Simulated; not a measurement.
# Run report: HfO$_{2}$, geometry relaxation (part 1 of 2)

- system: HfO$_{2}$ (I4₁/amd, 6 atoms in the cell)
- method: DFT r2SCAN, scalar-relativistic, plane waves, PAW, no spin polarisation

The structure was made by swapping elements on the sites of another compound; it need not be a known phase. It belongs to a series of runs on one base structure; here: Ti -> Hf on all its sites, cell and atoms relaxed. Figures and captions count atoms from 1; the log counts them from 0 in places.

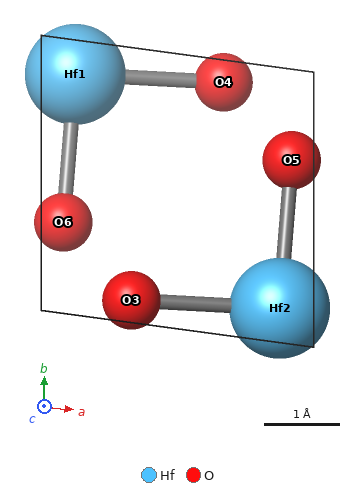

*The structure as given in the input (ball-and-stick view of the cell of the calculation, along the c axis; atoms are numbered from 1 in the order of the input). An atom can appear more than once, as a periodic image.*

Near neighbours in the periodic cell (some may lie outside the picture): Hf has 4 Hf at 3.17 Å and 6 O at 2.01 to 2.06 Å; O has 3 Hf at 2.01 to 2.06 Å.

**Input**
```yaml
crystal:
  lattice:
    - [2.772190518, -2.7721967589, -0.0208149345]
    - [2.772190518, 2.7721967589, -0.0208149345]
    - [-2.7348109269, 0.0, 5.0080504778]
  atoms:
    - { symbol: Hf, position: [0.1249948856, 0.8750051144, 0.25] }
    - { symbol: Hf, position: [0.8750051144, 0.1249948856, 0.75] }
    - { symbol: O, position: [0.3311340197, 0.0811285948, 0.6622697779] }
    - { symbol: O, position: [0.6688659803, 0.9188714052, 0.3377302221] }
    - { symbol: O, position: [0.9188714052, 0.6688659803, 0.8377302221] }
    - { symbol: O, position: [0.0811285948, 0.3311340197, 0.1622697779] }
basis:
  ecutwfc: 500
kpoints:
  mp_grid: { grid: [6, 6, 6] }
hamiltonian:
  xc: r2scan
scf:
  occupations: { method: gaussian, width: 0.1 }
output:
  forces: true
  stress: true
  eigenvalues: true
relax:
  adjacent_minimum: "off"
  f_tol: 0.05
  max_steps: 60
  cell: { stress_tol: 0.5 }
```

Run on 1 thread of AMD EPYC (Zen 3), 64 GiB of memory available, shared host.

Launched with:
```bash
dft run input.yaml --threads 1 --pin off --max-ram 2560MiB --backend cpu --events-out ev --progress --plain --runs-dir out
```

**What the program printed**
```
Warning: 12 symmetry operations that the atoms keep within the bar at which the run's group was sought (crystal.symmetry.tolerance 1.0e-5, or twice it) were not taken beside the 4 unitary ones that the detection took (of a slab, those that keep its plane). If the more symmetric cell is meant, write the vectors of crystal.lattice to more decimals, or, with the positions in fractional coordinates, give it by lengths and angles (which lays the cell in the standard orientation, to which the deck's other Cartesian keys then refer), with the lengths that are meant to be equal typed equal, the angles likewise, and each angle that the symmetry fixes typed at its exact value (of a frozen-density pass: in the run whose state it reads). The detection then takes those 12 too, where the atoms keep them as a group. The lattice (crystal.lattice as typed, or as saved on a frozen-density pass laid at its state's geometry) misses each of them by more than the tolerance, the farthest off changing a squared length by the fraction 5.5e-5. The run does not impose them: its cell is that one, or, where this deck is also told that its lattice was moved onto its group, that cell laid onto the operations that were taken. If the cell is strained on purpose, what lies past the tolerance is rightly left out.
Engine: dft, x86_64-unknown-linux-gnu
Pseudopotentials: kind: paw
Pseudopotential: Hf, paw, valence charge 26, recommended cutoff 500 eV (meta_gga), Hf.paw
Pseudopotential: O, paw, valence charge 6, recommended cutoff 500 eV (meta_gga), O.paw
Functional definition: r2SCAN
  parameter k0 = 0.174
  parameter k1 = 0.065
  parameter a1 = 4.9479
  exchange = r2scan_x(k0 = k0, k1 = k1, a1 = a1)
  correlation = r2scan_c
Crystal: 6 atoms, lattice volume = 76.659 Å³
Basis set: ecut = 500 eV, 1947 PW (Γ), exchange–correlation on 120×120×180 points (64 copies of the dense FFT grid, shifted against one another)
Bands: 46, of which v1, the nominal top of the filled ones, is band 38 counted from 1 (37 counted from 0)
Symmetry: 4 space group operations
Space group: C2/c (ITA 15), of the structure as read, at distance tolerance 4.2e-5 Å
k-points: 68 of 216
Non-local potential: Hf, projectors of the file, l = 0: 3, l = 1: 2, l = 2: 2, l = 3: 3
Non-local potential: O, projectors of the file, l = 0: 2, l = 1: 2, l = 2: 1
PAW form: soft (Blöchl's): semilocal exchange-correlation on the pseudo side does not see the compensation charge
PAW frozen core: Hf, regenerated for the run's functional (the file was generated under x = pbe(κ = 0.804, μ = 0.2195149727645171), c = pbe(β = 0.06672455060314922))
PAW frozen core: O, regenerated for the run's functional (the file was generated under x = pbe(κ = 0.804, μ = 0.2195149727645171), c = pbe(β = 0.06672455060314922))
PAW one-centre angular grid: Hf, 974 points (default); XC on 160 Gauss nodes
PAW one-centre angular grid: O, 302 points (default); XC on 160 Gauss nodes
Initial density: superposition of atomic densities (neutral atoms: chi_scale 0, normalization atom), corrected by the library's trained network
Initial wavefunctions: pseudopotential atomic-orbital guess
Functional: x = r2scan, c = r2scan; τ floored in thin density (d = 2e-4 eV/Å³)
SCF iter   1: F=—  HF=-33752.104472 eV  |F-HF|=—  |Δ(HF+E_count)|=         —  Δρ=1.01e-2  dr2=5.64e-2  dr2_τ=4.51e-1  ethr=1.77e-3  ⟨swp⟩=5.6  Hψ=10497  notcnv=0
preconditioner: auto → Resta (q_TF=auto, 2.724 Å⁻¹)  ε∞=4.5  [insulator: Δε(μ)=5.125 eV  Ē_g=19.289 eV  σ=0.100 eV  W_gap=1.00  n_scr=32 (ndim 8)  ℏωp=36.0 eV  f_vac=0.182  D(μ)=0.00/eV (n_scr^D=0)  ε∞_Penn≈4.5]
SCF iter   2: F=—  HF=-33752.207359 eV  |F-HF|=—  |Δ(HF+E_count)|=   1.03e-1  Δρ=5.33e-3  dr2=1.66e-2  dr2_τ=2.54e-3  ethr=7.43e-5  ⟨swp⟩=2.0  Hψ=6673  notcnv=0  defer=127
SCF iter   3: F=—  HF=-33752.205658 eV  |F-HF|=—  |Δ(HF+E_count)|=   1.70e-3  Δρ=3.39e-3  dr2=4.12e-3  dr2_τ=7.96e-4  ethr=2.18e-5  ⟨swp⟩=2.0  Hψ=4548  notcnv=0  defer=127
SCF iter   4: F=—  HF=-33752.205751 eV  |F-HF|=—  |Δ(HF+E_count)|=   9.39e-5  Δρ=1.00e-3  dr2=5.91e-4  dr2_τ=8.33e-5  ethr=5.43e-6  ⟨swp⟩=2.0  Hψ=5568  notcnv=0  defer=127
SCF iter   5: F=—  HF=-33752.205783 eV  |F-HF|=—  |Δ(HF+E_count)|=   3.17e-5  Δρ=1.68e-4  dr2=2.07e-5  dr2_τ=1.85e-6  ethr=7.78e-7  ⟨swp⟩=2.0  Hψ=4805  notcnv=0  defer=127
SCF iter   6: F=—  HF=-33752.205787 eV  |F-HF|=—  |Δ(HF+E_count)|=   4.24e-6  Δρ=4.91e-5  dr2=1.97e-6  dr2_τ=9.02e-8  ethr=2.72e-8  ⟨swp⟩=2.0  Hψ=5583  notcnv=0  defer=127
SCF iter   7: F=—  HF=-33752.205788 eV  |F-HF|=—  |Δ(HF+E_count)|=   2.23e-7  Δρ=2.02e-5  dr2=3.08e-7  dr2_τ=1.85e-8  ethr=2.60e-9  ⟨swp⟩=2.0  Hψ=5041  notcnv=0  defer=127
SCF iter   8: F=-33752.205788 eV  HF=-33752.205788 eV  |F-HF|=3.52e-9  |Δ(HF+E_count)|=   3.73e-9  Δρ=3.24e-6  dr2=5.33e-9  dr2_τ=1.13e-9  ethr=1.32e-10  ⟨swp⟩=9.1  Hψ=12944  notcnv=0
SCF 1 converged in 8 iterations: F = -33752.205788 eV  dr2 = 5.33e-9
  greatest PAW one-centre occupation: 0.998 electrons in one spin orbital (limit 2), on the Hf atom at site 1 (counted from 0), in its partial waves of l = 3
relax step   1: F+E_penalty+E_count = -33752.20578757 eV  Δ(F+E_penalty+E_count) = +0.000e0 eV  max|allowed force component| = 4.238e-1 eV/Å  Δτ_max = 0.0000 Å  P = +21.508 GPa  Ω = 76.659 Å³  (8 SCF iters, dr2 threshold 1.00e-7 eV, accepted)
Crystal: 6 atoms, lattice volume = 84.353 Å³
Basis set: ecut = 500 eV, 2131 PW (Γ), exchange–correlation on 120×120×180 points (64 copies of the dense FFT grid, shifted against one another)
Initial density: handed on by an earlier stage of this run
Initial wavefunctions: those handed on with the density
iter 1 solved again at ethr=1.80e-4 eV; its pass at ethr=3.10e-3 eV (dr2=1.36e-1 eV) is discarded
SCF iter   1: F=—  HF=-33752.121367 eV  |F-HF|=—  |Δ(HF+E_count)|=         —  Δρ=1.13e-2  dr2=1.37e-1  dr2_τ=7.92e-1  ethr=1.80e-4  ⟨swp⟩=2.0  Hψ=17582  notcnv=0
preconditioner: auto → Resta (q_TF=auto, 2.681 Å⁻¹)  ε∞=4.4  [insulator: Δε(μ)=4.970 eV  Ē_g=18.559 eV  σ=0.100 eV  W_gap=1.00  n_scr=32 (ndim 8)  ℏωp=34.3 eV  f_vac=0.226  D(μ)=0.00/eV (n_scr^D=0)  ε∞_Penn≈4.4]
SCF iter   2: F=—  HF=-33752.675197 eV  |F-HF|=—  |Δ(HF+E_count)|=   5.54e-1  Δρ=6.87e-3  dr2=5.67e-2  dr2_τ=1.31e-3  ethr=1.80e-4  ⟨swp⟩=2.2  Hψ=6212  notcnv=0  defer=4
SCF iter   3: F=—  HF=-33752.670364 eV  |F-HF|=—  |Δ(HF+E_count)|=   4.83e-3  Δρ=6.11e-3  dr2=2.68e-2  dr2_τ=3.31e-3  ethr=7.45e-5  ⟨swp⟩=2.0  Hψ=5702  notcnv=0  defer=4
SCF iter   4: F=—  HF=-33752.657913 eV  |F-HF|=—  |Δ(HF+E_count)|=   1.25e-2  Δρ=2.25e-3  dr2=3.56e-3  dr2_τ=2.25e-4  ethr=3.53e-5  ⟨swp⟩=2.6  Hψ=6294  notcnv=0  defer=4
SCF iter   5: F=—  HF=-33752.658978 eV  |F-HF|=—  |Δ(HF+E_count)|=   1.07e-3  Δρ=1.75e-3  dr2=2.23e-3  dr2_τ=2.46e-4  ethr=4.68e-6  ⟨swp⟩=2.0  Hψ=5387  notcnv=0  defer=4
SCF iter   6: F=—  HF=-33752.658338 eV  |F-HF|=—  |Δ(HF+E_count)|=   6.39e-4  Δρ=3.52e-4  dr2=1.36e-4  dr2_τ=4.71e-6  ethr=2.93e-6  ⟨swp⟩=2.0  Hψ=5147  notcnv=0  defer=4
SCF iter   7: F=—  HF=-33752.658378 eV  |F-HF|=—  |Δ(HF+E_count)|=   3.91e-5  Δρ=1.04e-4  dr2=8.60e-6  dr2_τ=1.93e-6  ethr=1.79e-7  ⟨swp⟩=2.5  Hψ=5644  notcnv=0  defer=4
SCF iter   8: F=—  HF=-33752.658380 eV  |F-HF|=—  |Δ(HF+E_count)|=   2.65e-6  Δρ=2.16e-5  dr2=4.33e-7  dr2_τ=2.19e-8  ethr=7.89e-10  ⟨swp⟩=6.1  Hψ=16297  notcnv=0
SCF iter   9: F=-33752.658380 eV  HF=-33752.658380 eV  |F-HF|=3.65e-8  |Δ(HF+E_count)|=   1.03e-7  Δρ=1.33e-5  dr2=1.00e-7  dr2_τ=8.88e-9  ethr=5.69e-10  ⟨swp⟩=6.0  Hψ=13165  notcnv=0
SCF 2 converged in 9 iterations: F = -33752.658380 eV  dr2 = 1.00e-7
  greatest PAW one-centre occupation: 0.999 electrons in one spin orbital (limit 2), on the Hf atom at site 1 (counted from 0), in its partial waves of l = 3
relax step   2: F+E_penalty+E_count = -33752.65838032 eV  Δ(F+E_penalty+E_count) = -4.526e-1 eV  max|allowed force component| = 3.459e-2 eV/Å  Δτ_max = 0.0321 Å  P = -0.891 GPa  Ω = 84.353 Å³  energy of the carried Pulay correction = -3.633e-3 eV  (9 SCF iters, dr2 threshold 6.00e-7 eV, accepted)
Crystal: 6 atoms, lattice volume = 84.112 Å³
Basis set: ecut = 500 eV, 2139 PW (Γ), exchange–correlation on 120×120×180 points (64 copies of the dense FFT grid, shifted against one another)
iter 1 solved again at ethr=7.46e-7 eV; its pass at ethr=3.10e-3 eV (dr2=5.67e-4 eV) is discarded
SCF iter   1: F=—  HF=-33752.660995 eV  |F-HF|=—  |Δ(HF+E_count)|=         —  Δρ=1.04e-3  dr2=5.49e-4  dr2_τ=6.94e-3  ethr=7.46e-7  ⟨swp⟩=3.1  Hψ=16403  notcnv=0
preconditioner: auto → Resta (q_TF=auto, 2.683 Å⁻¹)  ε∞=4.4  [insulator: Δε(μ)=4.985 eV  Ē_g=18.761 eV  σ=0.100 eV  W_gap=1.00  n_scr=32 (ndim 8)  ℏωp=34.4 eV  f_vac=0.206  D(μ)=0.00/eV (n_scr^D=0)  ε∞_Penn≈4.4]
SCF iter   2: F=—  HF=-33752.662248 eV  |F-HF|=—  |Δ(HF+E_count)|=   1.25e-3  Δρ=5.26e-4  dr2=1.72e-4  dr2_τ=9.61e-6  ethr=7.22e-7  ⟨swp⟩=2.0  Hψ=5712  notcnv=0
SCF iter   3: F=—  HF=-33752.662224 eV  |F-HF|=—  |Δ(HF+E_count)|=   2.46e-5  Δρ=1.27e-4  dr2=1.81e-5  dr2_τ=1.48e-6  ethr=2.26e-7  ⟨swp⟩=3.0  Hψ=5545  notcnv=0
SCF iter   4: F=—  HF=-33752.662226 eV  |F-HF|=—  |Δ(HF+E_count)|=   2.43e-6  Δρ=7.81e-5  dr2=4.57e-6  dr2_τ=8.41e-7  ethr=2.39e-8  ⟨swp⟩=2.0  Hψ=5682  notcnv=0
SCF iter   5: F=—  HF=-33752.662226 eV  |F-HF|=—  |Δ(HF+E_count)|=   1.53e-7  Δρ=4.04e-5  dr2=9.31e-7  dr2_τ=7.09e-8  ethr=6.01e-9  ⟨swp⟩=2.3  Hψ=5415  notcnv=0
SCF iter   6: F=-33752.662227 eV  HF=-33752.662227 eV  |F-HF|=2.61e-8  |Δ(HF+E_count)|=   4.70e-7  Δρ=7.56e-6  dr2=4.51e-8  dr2_τ=6.16e-9  ethr=7.89e-10  ⟨swp⟩=6.6  Hψ=15604  notcnv=0
SCF 3 converged in 6 iterations: F = -33752.662227 eV  dr2 = 4.51e-8
relax step   3: F+E_penalty+E_count = -33752.66222692 eV  Δ(F+E_penalty+E_count) = -3.847e-3 eV  max|allowed force component| = 4.865e-2 eV/Å  Δτ_max = 0.0054 Å  P = -0.170 GPa  Ω = 84.112 Å³  energy of the carried Pulay correction = -3.525e-3 eV  (6 SCF iters, dr2 threshold 6.00e-7 eV, accepted)
Crystal: 6 atoms, lattice volume = 83.998 Å³
iter 1 solved again at ethr=3.18e-7 eV; its pass at ethr=3.10e-3 eV (dr2=2.42e-4 eV) is discarded
SCF iter   1: F=—  HF=-33752.662755 eV  |F-HF|=—  |Δ(HF+E_count)|=         —  Δρ=7.61e-4  dr2=2.96e-4  dr2_τ=2.10e-3  ethr=3.18e-7  ⟨swp⟩=3.0  Hψ=16439  notcnv=0
preconditioner: auto → Resta (q_TF=auto, 2.683 Å⁻¹)  ε∞=4.4  [insulator: Δε(μ)=5.015 eV  Ē_g=18.762 eV  σ=0.100 eV  W_gap=1.00  n_scr=32 (ndim 8)  ℏωp=34.4 eV  f_vac=0.206  D(μ)=0.00/eV (n_scr^D=0)  ε∞_Penn≈4.4]
SCF iter   2: F=—  HF=-33752.663532 eV  |F-HF|=—  |Δ(HF+E_count)|=   7.78e-4  Δρ=4.05e-4  dr2=8.27e-5  dr2_τ=3.95e-6  ethr=3.18e-7  ⟨swp⟩=2.0  Hψ=5712  notcnv=0
SCF iter   3: F=—  HF=-33752.663517 eV  |F-HF|=—  |Δ(HF+E_count)|=   1.52e-5  Δρ=8.33e-5  dr2=5.80e-6  dr2_τ=6.22e-7  ethr=1.09e-7  ⟨swp⟩=2.1  Hψ=5248  notcnv=0
SCF iter   4: F=—  HF=-33752.663519 eV  |F-HF|=—  |Δ(HF+E_count)|=   1.79e-6  Δρ=5.19e-5  dr2=1.65e-6  dr2_τ=2.35e-7  ethr=7.63e-9  ⟨swp⟩=2.0  Hψ=5697  notcnv=0
SCF iter   5: F=-33752.663520 eV  HF=-33752.663519 eV  |F-HF|=5.01e-8  |Δ(HF+E_count)|=   4.30e-7  Δρ=2.73e-5  dr2=4.34e-7  dr2_τ=3.40e-8  ethr=7.89e-10  ⟨swp⟩=7.3  Hψ=15988  notcnv=0
SCF 4 converged in 5 iterations: F = -33752.663520 eV  dr2 = 4.34e-7
relax step   4: F+E_penalty+E_count = -33752.66351953 eV  Δ(F+E_penalty+E_count) = -1.293e-3 eV  max|allowed force component| = 1.192e-2 eV/Å  Δτ_max = 0.0023 Å  P = +0.137 GPa  Ω = 83.998 Å³  energy of the carried Pulay correction = -3.473e-3 eV  (5 SCF iters, dr2 threshold 6.00e-7 eV, accepted)
Initial wavefunctions: pseudopotential atomic-orbital guess (no wavefunctions were taken with the density)
iter 1 solved again at ethr=9.60e-8 eV; its pass at ethr=3.10e-3 eV (dr2=7.30e-5 eV) is discarded
SCF iter   1: F=—  HF=-33752.665719 eV  |F-HF|=—  |Δ(HF+E_count)|=         —  Δρ=4.07e-4  dr2=5.26e-6  dr2_τ=1.16e-5  ethr=9.60e-8  ⟨swp⟩=3.8  Hψ=18865  notcnv=0
preconditioner: auto → Resta (q_TF=auto, 2.683 Å⁻¹)  ε∞=4.4  [insulator: Δε(μ)=5.021 eV  Ē_g=18.760 eV  σ=0.100 eV  W_gap=1.00  n_scr=32 (ndim 8)  ℏωp=34.4 eV  f_vac=0.207  D(μ)=0.00/eV (n_scr^D=0)  ε∞_Penn≈4.4]
SCF iter   2: F=—  HF=-33752.666365 eV  |F-HF|=—  |Δ(HF+E_count)|=   6.45e-4  Δρ=2.08e-4  dr2=1.52e-6  dr2_τ=1.97e-5  ethr=6.93e-9  ⟨swp⟩=2.0  Hψ=5168  notcnv=0
SCF iter   3: F=—  HF=-33752.666435 eV  |F-HF|=—  |Δ(HF+E_count)|=   7.06e-5  Δρ=3.90e-5  dr2=9.99e-8  dr2_τ=6.39e-7  ethr=2.00e-9  ⟨swp⟩=2.0  Hψ=5180  notcnv=0
SCF iter   4: F=—  HF=-33752.666437 eV  |F-HF|=—  |Δ(HF+E_count)|=   2.11e-6  Δρ=5.88e-6  dr2=1.91e-8  dr2_τ=1.11e-8  ethr=1.31e-10  ⟨swp⟩=2.0  Hψ=5712  notcnv=0
SCF iter   5: F=-33752.666437 eV  HF=-33752.666437 eV  |F-HF|=3.80e-9  |Δ(HF+E_count)|=   3.13e-8  Δρ=2.70e-6  dr2=5.84e-9  dr2_τ=1.79e-9  ethr=7.89e-12  ⟨swp⟩=4.3  Hψ=11368  notcnv=0
SCF 5 converged in 5 iterations: F = -33752.666437 eV  dr2 = 5.84e-9
relax step   5: F+E_penalty+E_count = -33752.66643731 eV  Δ(F+E_penalty+E_count) = -2.918e-3 eV  max|allowed force component| = 1.177e-2 eV/Å  Δτ_max = 0.0000 Å  P = +0.128 GPa  Ω = 83.998 Å³  stress off target by 2.87e-1 GPa  SCF on the basis re-selected at this cell (its energy is not comparable with the rows above)  (5 SCF iters)
```

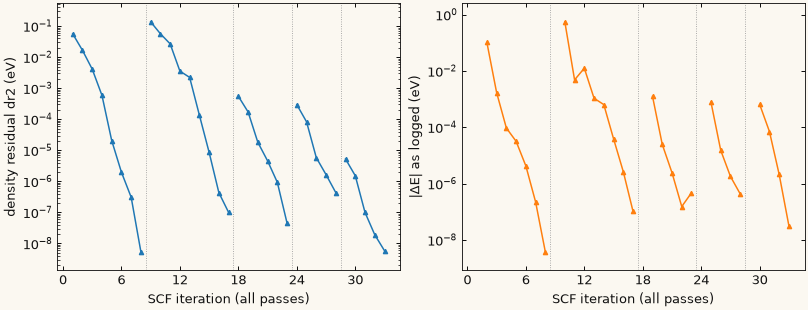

*Convergence of the self-consistent field: density residual dr2 and size of the energy change against the SCF iteration. The dotted lines part the SCF passes of the relaxation: geometry steps, rejected trials and re-solves on a re-selected basis.*

The 5 passes take 5 to 9 iterations each, 33 in all.

The r2SCAN cell relaxation behind this (6 atoms in its input) took 3 min (wall time) on one thread of AMD EPYC 7R43 (Zen 3). The machine was shared, so the time is rough. The program was a development build.
